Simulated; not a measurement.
Single-point calculation of Pb

- system: Pb (Fm-3m, 1 atom in the cell)
- method: DFT, r2SCAN, plane waves, PAW, no spin polarisation

The structure derives from an entry of the Crystallography Open Database. Figures and captions count atoms from 1; the log counts them from 0 in places.

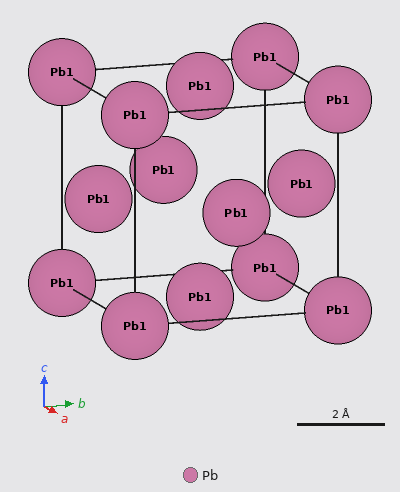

Figure 1. The structure (spheres-only view of the cell 4 times as large as that of the calculation, set on its symmetry axes, seen slightly off an axis; atoms are numbered from 1 in the order of the input). An atom can appear more than once, as a periodic image.

### The input
```yaml
crystal:
  lattice:
    - [0.0, 2.4977940733, 2.4977940733]
    - [2.4977940733, 0.0, 2.4977940733]
    - [2.4977940733, 2.4977940733, 0.0]
  atoms:
    - { symbol: Pb, position: [0.0, 0.0, 0.0] }
basis:
  ecutwfc: 500
kpoints:
  mp_grid: { grid: [14, 14, 14] }
hamiltonian:
  xc: r2scan
scf:
  occupations: { method: fermi_dirac, width: 0.005 }
output:
  forces: true
  eigenvalues: true
  stress: true
```

Command:
```bash
dft run input.yaml --threads 1 --pin off --max-ram 2560MiB --backend cpu --events-out ev --progress --plain --runs-dir out
```

### The program's output
```
Engine: dft, aarch64-unknown-linux-gnu
Pseudopotentials: kind: paw
Pseudopotential: Pb, paw, valence charge 14, recommended cutoff 500 eV (meta_gga), Pb.paw
Functional definition: r2SCAN
  parameter k0 = 0.174
  parameter k1 = 0.065
  parameter a1 = 4.9479
  exchange = r2scan_x(k0 = k0, k1 = k1, a1 = a1)
  correlation = r2scan_c
Crystal: 1 atoms, lattice volume = 31.167 Å³
Basis set: ecut = 500 eV, 749 PW (Γ), exchange–correlation on 108×108×108 points (64 copies of the dense FFT grid, shifted against one another)
Bands: 11, of which v1, the nominal top of the filled ones, is band 7 counted from 1 (6 counted from 0)
Symmetry: 48 space group operations
Space group: Fm-3m (ITA 225), of the structure as read, at distance tolerance 3.1e-5 Å
k-points: 104 of 2744
Non-local potential: Pb, projectors of the file, l = 0: 2, l = 1: 2, l = 2: 2, l = 3: 2
PAW form: soft (Blöchl's): semilocal exchange-correlation on the pseudo side does not see the compensation charge
PAW frozen core: Pb, regenerated for the run's functional (the file was generated under x = pbe(κ = 0.804, μ = 0.2195149727645171), c = pbe(β = 0.06672455060314922))
PAW one-centre angular grid: Pb, 590 points (default); XC on 160 Gauss nodes
Initial density: superposition of atomic densities (neutral atoms: chi_scale 0, normalization atom), corrected by the library's trained network
Initial wavefunctions: pseudopotential atomic-orbital guess
Functional: x = r2scan, c = r2scan; τ floored in thin density (d = 2e-4 eV/Å³)
SCF iter   1: F=—  HF=-11920.860086 eV  |F-HF|=—  |Δ(HF+E_count)|=         —  Δρ=6.43e-3  dr2=9.10e-3  dr2_τ=5.45e-4  ethr=1.77e-3  ⟨swp⟩=6.3  Hψ=8042  notcnv=0
preconditioner: auto → none  [metal: Δε(μ)=0.009 eV  Ē_g=20.845 eV  σ=0.005 eV  W_gap=0.40  n_scr=8 (ndim 8)  ℏωp=24.9 eV  f_vac=0.000  D(μ)=2.25/eV (n_scr^D=26)  sad-step TF]
SCF iter   2: F=—  HF=-11920.859171 eV  |F-HF|=—  |Δ(HF+E_count)|=   9.14e-4  Δρ=2.96e-3  dr2=2.08e-3  dr2_τ=5.43e-5  ethr=6.50e-5  ⟨swp⟩=3.3  Hψ=3126  notcnv=0  defer=25
SCF iter   3: F=—  HF=-11920.858799 eV  |F-HF|=—  |Δ(HF+E_count)|=   3.73e-4  Δρ=2.80e-4  dr2=2.48e-5  dr2_τ=2.12e-6  ethr=1.49e-5  ⟨swp⟩=3.0  Hψ=2575  notcnv=0  defer=25
SCF iter   4: F=—  HF=-11920.858853 eV  |F-HF|=—  |Δ(HF+E_count)|=   5.45e-5  Δρ=1.13e-4  dr2=3.20e-6  dr2_τ=1.68e-7  ethr=1.77e-7  ⟨swp⟩=3.0  Hψ=2237  notcnv=0  defer=25
iter 5 did not close the SCF: its close was put off for the readings that it lacked (scf_convergence_deferred on its scf_iter line)
SCF iter   5: F=-11920.858856 eV  HF=-11920.858856 eV  |F-HF|=6.84e-8  |Δ(HF+E_count)|=   2.57e-6  Δρ=2.29e-5  dr2=9.34e-8  dr2_τ=4.61e-9  ethr=2.29e-8  ⟨swp⟩=2.8  Hψ=1868  notcnv=0  defer=25
SCF iter   6: F=-11920.858856 eV  HF=-11920.858856 eV  |F-HF|=9.46e-11  |Δ(HF+E_count)|=   9.68e-8  Δρ=3.48e-6  dr2=4.98e-9  dr2_τ=2.16e-10  ethr=6.67e-10  ⟨swp⟩=4.4  Hψ=4882  notcnv=0
SCF 1 converged in 6 iterations: F = -11920.858856 eV  dr2 = 4.98e-9
  greatest PAW one-centre occupation: 0.977 electrons in one spin orbital (limit 2), on the Pb atom at site 0 (counted from 0), in its partial waves of l = 2
SCF converged after 6 iterations
Free energy (F): -11920.858856 eV
Harris-Foulkes:  -11920.858856 eV  (|F-HF|=9.46e-11)
Internal energy: -11920.858674 eV  (E = F + TS)
E sigma→0 (E₀):  -11920.858765 eV
Entropy (-TS):   -0.000182 eV (-0.182 meV/atom)
Fermi energy:    10.536334 eV
--- Per-component energies (eV) ---
  E_band       = -50.715807
  E_kinetic    = 288.226390
  E_local      = -1035.495930  (includes V_loc(G=0)·N_el)
  E_nonlocal   = 350.319040
  E_hartree    = 411.960903
  E_xc         = -207.921652
  E_vxc        = -144.889912  (∫ρ·V_xc dr)
  E_paw        = -10433.770537  (= ΣΔE_a)
  E_vpaw       = -343.544179  (= ΣTr[D̂ρ^β])
  E_aug_tail   = 0.000019  (compensation charges beyond the density's cutoff)
  E_vtau       = 10.749590  (kinetic-family band-sum trace: ∫τ·v_τ [+ j·A + Jᵃ·Aᵃ] dr)
  E_ewald      = -1295.142409
  E_core_change = 0.965502  (= ΣΔE_core)
  E_smearing   = -0.000182  (= −TS)
  E_closure    = 0.000000  (closes the sum)
  Σ components = -11920.858856   (vs F -11920.858856, Δ=0.00e0)
--- Forces (eV/Å), atoms counted from 1 ---
  atom   1  Pb    -0.00000000     0.00000000    -0.00000000
  max |Σ_I F_I| component: 1.15e-31 eV/Å
--- Stress (GPa, compression-positive) ---
       -0.047543      -0.000000       0.000000
        0.000000      -0.047543       0.000000
        0.000000      -0.000000      -0.047543
  P = ⅓ Tr σ = -0.0475 GPa (-0.475 kbar)
--- Band table (eV; the first three rows and the last of 104) ---
  k-point 0: bands = ["-7.2546", "-7.2546", "-7.2546", "-7.1197", "-7.1197", "-1.6024", "18.0041", "18.0041", "18.0041", "20.8265", "22.4420"]
  k-point 1: bands = ["-7.2547", "-7.2473", "-7.2473", "-7.1202", "-7.1202", "-1.5020", "16.8322", "17.8779", "17.8779", "20.5548", "22.9485"]
  k-point 2: bands = ["-7.2557", "-7.2308", "-7.2308", "-7.1174", "-7.1174", "-1.2007", "14.6446", "17.5569", "17.5569", "20.2344", "23.8144"]
  k-point 103: bands = ["-7.2458", "-7.2454", "-7.1428", "-7.0673", "-6.9516", "3.5914", "8.5966", "9.6318", "10.9394", "21.1675", "22.0047"]
```

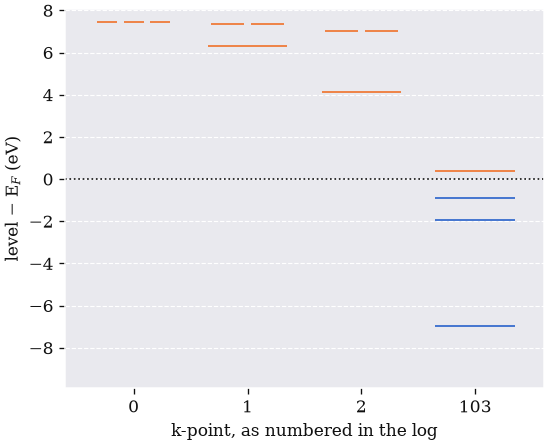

Figure 2. Kohn–Sham levels near the Fermi level (dotted) at the few k-points that the log prints; levels within 0.02 eV of each other stand side by side. The system is metallic on the full mesh.

### Key numbers

| quantity | value |
| --- | --- |
| outcome | converged |
| space group (tolerance 0.01 Å) | Fm-3m (225) |
| electrons treated | 14 |
| free energy | −11920.8589 eV |
| Fermi energy | 10.536 eV |
| gap on the k-point mesh | none (metallic) |
| pressure | −0.05 GPa |
| largest force (length of the vector) | under 0.001 eV/Å |
| hardware | 1 thread of Arm Neoverse V2, 24 GiB of memory available, shared host |
| wall time | 4.8 s |
| peak memory | 0.39 GiB |

### Notes

Settings chosen away from the usual ones: scf.occupations.method set to fermi_dirac (from gaussian); scf.occupations.width set to 0.005 (from 0.1). Spin–orbit coupling is left out, which matters for Pb.
